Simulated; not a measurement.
# GeH$_{3}$OF: geometry relaxation

System: GeH$_{3}$OF.
Method: RKS PBE0-D4/def2-SVP.

The input holds or restrains some coordinates. Figures and captions count atoms from 1; the log counts them from 0 in places.

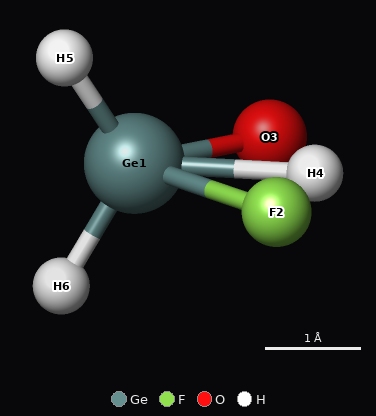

**Figure 1.** The structure as given in the input (ball-and-stick view, seen at a tilt; atoms are numbered from 1 in the order of the input). Sticks mark near contacts. Bond lengths as drawn: F–Ge 2.11 Å, Ge–H 1.51 to 1.93 Å and Ge–O 1.66 Å.

Key numbers

| quantity | value |
| --- | --- |
| outcome | converged under the restraints of the input |
| total energy | −61307.4452 eV |
| mean-field energy | −61307.3826 eV |
| dispersion energy | −0.0626 eV |
| SCF solution under orbital rotations | stable |
| largest force (length of the vector) at the end, held atoms and coordinates included | 1.543 eV/Å |
| dipole moment | 3.45 D |
| hardware | 2 threads of AMD EPYC, 170 GiB of memory available, shared host |
| wall time | 8 s (CPU time 14 s) |
| peak memory | 0.18 GiB |

Input
```yaml
crystal:
  periodic: [false, false, false]
  atoms:
    - {symbol: Ge, position_ang: [-0.099600, 0.485100, 0.356400]}
    - {symbol: F, position_ang: [0.849200, -1.193600, -0.489100]}
    - {symbol: O, position_ang: [-1.172500, -0.083400, -0.768800]}
    - {symbol: H, position_ang: [-0.234900, -0.927700, -0.950100]}
    - {symbol: H, position_ang: [0.872900, 1.598200, 0.030500]}
    - {symbol: H, position_ang: [-0.215100, 0.121400, 1.821100]}
basis:
  gaussian: {orbitals: def2-SVP}
hamiltonian: {xc: pbe0, dispersion: d4}
relax: {f_tol: 0.08, max_steps: 120, escape_saddle: false, constraints: [{distance: [1, 3]}, {distance: [0, 1]}, {distance: [2, 3]}]}
```

Launched with:
```bash
dft run in.yaml --threads 2 --pin off --events-out ev --progress --plain --max-ram 4352MiB
```

Output
```
Functional definition: PBE0
  name "PBE0"
  cite "Adamo & Barone, J. Chem. Phys. 110, 6158 (1999) doi:10.1063/1.478522"
  cite "Perdew, Burke & Ernzerhof, Phys. Rev. Lett. 77, 3865 (1996) doi:10.1103/PhysRevLett.77.3865"
  parent pbe
  parameter a = 0.25
  parameter kappa = 0.804
  parameter beta = 0.06672455060314922
  exchange = (1 - a)*pbe_x(kappa = kappa, mu = beta*pi^2/3) + a*exact_x
  correlation = pbe_c(beta = beta)
787 factors; integrals over basis functions are off by at most 3.3e-4 eV
mean field evaluation 1: about -61301.5559 eV, gradient 5.8e1 eV
mean field evaluation 2: about -61272.3352 eV, gradient 1.3e2 eV
mean field evaluation 4: about -61307.1185 eV, gradient 1.1e1 eV
mean field evaluation 8: about -61307.3152 eV, gradient 8.9e-2 eV
mean field -61307.31518832 eV, -2253.0022775800 hartree, gradient 1.0e-5 eV, S^2 0.000000; 0 other end points of the search recorded, 0 dependent functions left out
the calculation of the forces begins
reference -61307.31520953 eV, -2253.0022783595 hartree; 26, 26 occupied and 49, 49 virtual orbitals, 787 factors
relax step   1: F+E_penalty+E_count = -61307.37815088 eV  Δ(F+E_penalty+E_count) = +0.000e0 eV  max|allowed force component| = 1.410e0 eV/Å  Δτ_max = 0.0000 Å  (25 SCF iters, accepted)
  distance F 1 - H 3 held at 1.207682 Å   reaction = -2.6022e-1 eV/Å
  distance Ge 0 - F 1 held at 2.105499 Å   reaction = +1.1493e0 eV/Å
  distance O 2 - H 3 held at 1.274679 Å   reaction = +8.5587e-1 eV/Å
these checks for a lower state are left out or cut short: starts, cluster_reference, orbital_swaps, neighbouring_geometries, increment
787 factors; integrals over basis functions are off by at most 3.3e-4 eV
mean field evaluation 16: about -61307.3481 eV, gradient 3.6e0 eV
mean field -61307.37098046 eV, -2253.0043279034 hartree, gradient 1.2e-5 eV, S^2 0.000000; 0 other end points of the search recorded, 0 dependent functions left out
the calculation of the forces begins
reference -61307.37100181 eV, -2253.0043286881 hartree; 26, 26 occupied and 49, 49 virtual orbitals, 787 factors
relax step   2: F+E_penalty+E_count = -61307.43368057 eV  Δ(F+E_penalty+E_count) = -5.553e-2 eV  max|allowed force component| = 5.737e-1 eV/Å  Δτ_max = 0.0500 Å  (29 SCF iters, accepted)
  distance F 1 - H 3 held at 1.207682 Å   reaction = -3.6255e-1 eV/Å
  distance Ge 0 - F 1 held at 2.105499 Å   reaction = +1.1257e0 eV/Å
  distance O 2 - H 3 held at 1.274679 Å   reaction = +1.1134e0 eV/Å
these checks for a lower state are left out or cut short: starts, cluster_reference, orbital_swaps, neighbouring_geometries, increment
787 factors; integrals over basis functions are off by at most 3.4e-4 eV
mean field -61307.38211750 eV, -2253.0047371822 hartree, gradient 1.1e-5 eV, S^2 0.000000; 0 other end points of the search recorded, 0 dependent functions left out
the calculation of the forces begins
reference -61307.38213885 eV, -2253.0047379664 hartree; 26, 26 occupied and 49, 49 virtual orbitals, 787 factors
relax step   3: F+E_penalty+E_count = -61307.44477929 eV  Δ(F+E_penalty+E_count) = -1.110e-2 eV  max|allowed force component| = 9.152e-2 eV/Å  Δτ_max = 0.0182 Å  (30 SCF iters, accepted)
  distance F 1 - H 3 held at 1.207682 Å   reaction = -4.1879e-1 eV/Å
  distance Ge 0 - F 1 held at 2.105499 Å   reaction = +1.3068e0 eV/Å
  distance O 2 - H 3 held at 1.274679 Å   reaction = +1.1809e0 eV/Å
these checks for a lower state are left out or cut short: starts, cluster_reference, orbital_swaps, neighbouring_geometries, increment
787 factors; integrals over basis functions are off by at most 3.3e-4 eV
mean field evaluation 32: about -61307.3826 eV, gradient 1.1e-1 eV
mean field -61307.38258693 eV, -2253.0047544332 hartree, gradient 1.1e-5 eV, S^2 0.000000; 0 other end points of the search recorded, 0 dependent functions left out
the calculation of the forces begins
reference -61307.38260825 eV, -2253.0047552166 hartree; 26, 26 occupied and 49, 49 virtual orbitals, 787 factors
relax step   4: F+E_penalty+E_count = -61307.44519962 eV  Δ(F+E_penalty+E_count) = -4.203e-4 eV  max|allowed force component| = 3.202e-2 eV/Å  Δτ_max = 0.0081 Å  (31 SCF iters, accepted)
  distance F 1 - H 3 held at 1.207682 Å   reaction = -4.2103e-1 eV/Å
  distance Ge 0 - F 1 held at 2.105499 Å   reaction = +1.3247e0 eV/Å
  distance O 2 - H 3 held at 1.274679 Å   reaction = +1.2051e0 eV/Å
```

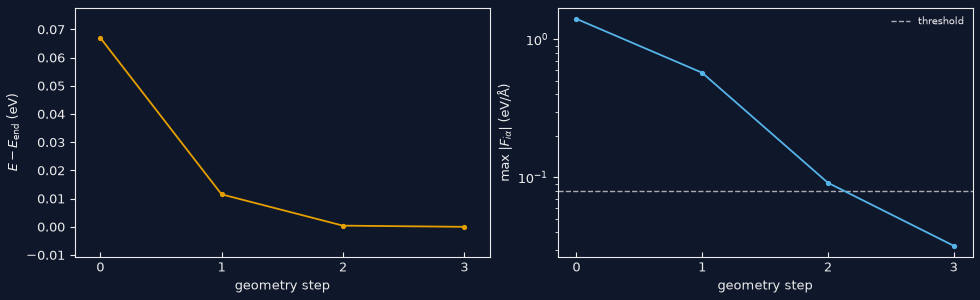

**Figure 2.** Progress of the restrained relaxation, step by step (the first geometry is step 0 here and step 1 in the log).

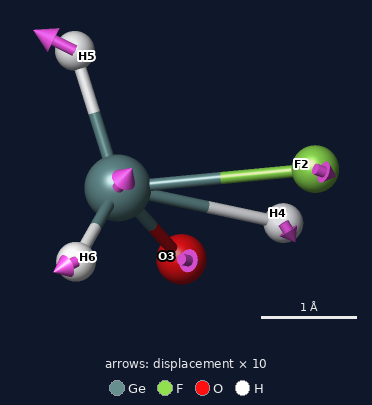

**Figure 3.** The starting structure with the displacements as pink arrows, magnified 10 times (ball-and-stick view, seen at a tilt). The two geometries are laid on each other by the best rigid fit. The largest move after the best rigid fit is that of H5, 0.049 Å. Largest moves by element: H 0.049 Å, Ge 0.036 Å, O 0.030 Å, F 0.027 Å. Among the contacts that change: Ge1–O3 1.655 → 1.707 Å, Ge1–H5 1.514 → 1.535 Å, Ge1–H4 1.929 → 1.946 Å. Among the angles that change: F2–Ge1–H5 102.1° → 105.1°, H4–Ge1–H5 116.0° → 118.4°. After 3 geometry steps the energy has fallen by 0.067 eV. Largest force component: 1.4 eV/Å at the start, 0.032 eV/Å at the end. (Atoms are counted from 1 in the order of the input.)

```
787 factors; integrals over basis functions are off by at most 3.3e-4 eV
mean field -61307.38258693 eV, -2253.0047544332 hartree, gradient 1.1e-5 eV, S^2 0.000000; 1 other end points of the search recorded, 0 dependent functions left out
the calculation of the forces begins
reference -61307.38260825 eV, -2253.0047552166 hartree; 26, 26 occupied and 49, 49 virtual orbitals, 787 factors
Total energy: -61307.44522094 eV, -2253.0070561906 hartree
Atom 0 at    -0.065228     0.476574     0.362117 Å, force     0.575077    -1.045876    -0.525624 eV/Å
Atom 1 at     0.843213    -1.212057    -0.507586 Å, force    -0.201214     0.989084     0.704616 eV/Å
Atom 2 at    -1.182046    -0.093949    -0.795541 Å, force     0.899104    -0.809954    -0.150714 eV/Å
Atom 3 at    -0.248380    -0.947631    -0.951431 Å, force    -1.276371     0.867251    -0.027839 eV/Å
Atom 4 at     0.876052     1.645865     0.043463 Å, force     0.002210     0.002242    -0.001640 eV/Å
Atom 5 at    -0.223611     0.131198     1.848978 Å, force     0.001194    -0.002747     0.001203 eV/Å
Dipole moment:     0.211062     0.457405     0.511976 e Å
```

Trajectory as extended XYZ (Å, eV, eV/Å), 4 frames, from step=1 to step=4
```
6
Properties=species:S:1:pos:R:3:forces:R:3 step=1 energy=-61307.37815
Ge   -0.0996    0.4851    0.3564    1.8551  -0.6177   0.6047
F     0.8492   -1.1936   -0.4891   -0.3712   0.9219   0.4974
O    -1.1725   -0.0834   -0.7688   -0.5240  -1.3276  -1.5313
H    -0.2349   -0.9277   -0.9501   -1.0122   0.6617   0.0904
H     0.8729    1.5982    0.0305    0.1708   0.3829  -0.0614
H    -0.2151    0.1214    1.8211   -0.1185  -0.0212   0.4003
6
Properties=species:S:1:pos:R:3:forces:R:3 step=2 energy=-61307.43368
Ge   -0.0627    0.4661    0.3597    1.0468  -0.6443   0.0131
F     0.8461   -1.2159   -0.5224   -0.2241   0.9345   0.7074
O    -1.1690   -0.0866   -0.7820    0.2776  -1.1138  -0.7237
H    -0.2512   -0.9543   -0.9538   -1.1623   0.8927  -0.0008
H     0.8688    1.6447    0.0483    0.0411  -0.0080  -0.0158
H    -0.2320    0.1459    1.8501    0.0209  -0.0611   0.0198
6
Properties=species:S:1:pos:R:3:forces:R:3 step=3 energy=-61307.44478
Ge   -0.0665    0.4780    0.3625    0.6461  -1.0539  -0.4680
F     0.8409   -1.2111   -0.5075   -0.1672   0.9610   0.6843
O    -1.1799   -0.0966   -0.7926    0.7905  -0.8054  -0.2455
H    -0.2487   -0.9510   -0.9588   -1.2473   0.9094   0.0595
H     0.8781    1.6475    0.0446   -0.0234  -0.0202   0.0014
H    -0.2239    0.1332    1.8517    0.0013   0.0091  -0.0319
6
Properties=species:S:1:pos:R:3:forces:R:3 step=4 energy=-61307.44520
Ge   -0.0652    0.4766    0.3621    0.5751  -1.0459  -0.5256
F     0.8432   -1.2121   -0.5076   -0.2012   0.9891   0.7046
O    -1.1820   -0.0939   -0.7955    0.8991  -0.8100  -0.1507
H    -0.2484   -0.9476   -0.9514   -1.2764   0.8673  -0.0278
H     0.8761    1.6459    0.0435    0.0022   0.0022  -0.0016
H    -0.2236    0.1312    1.8490    0.0012  -0.0027   0.0012
```

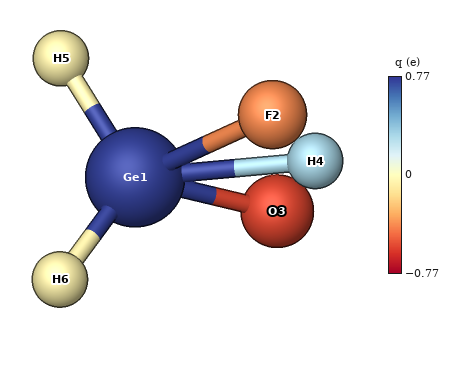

**Figure 4.** Mulliken charges, as the colour of each atom (ball-and-stick view, seen at a tilt; atoms are numbered from 1 in the order of the input). By element: Ge +0.74, F −0.39, O −0.55 and H −0.05 to +0.31 e.
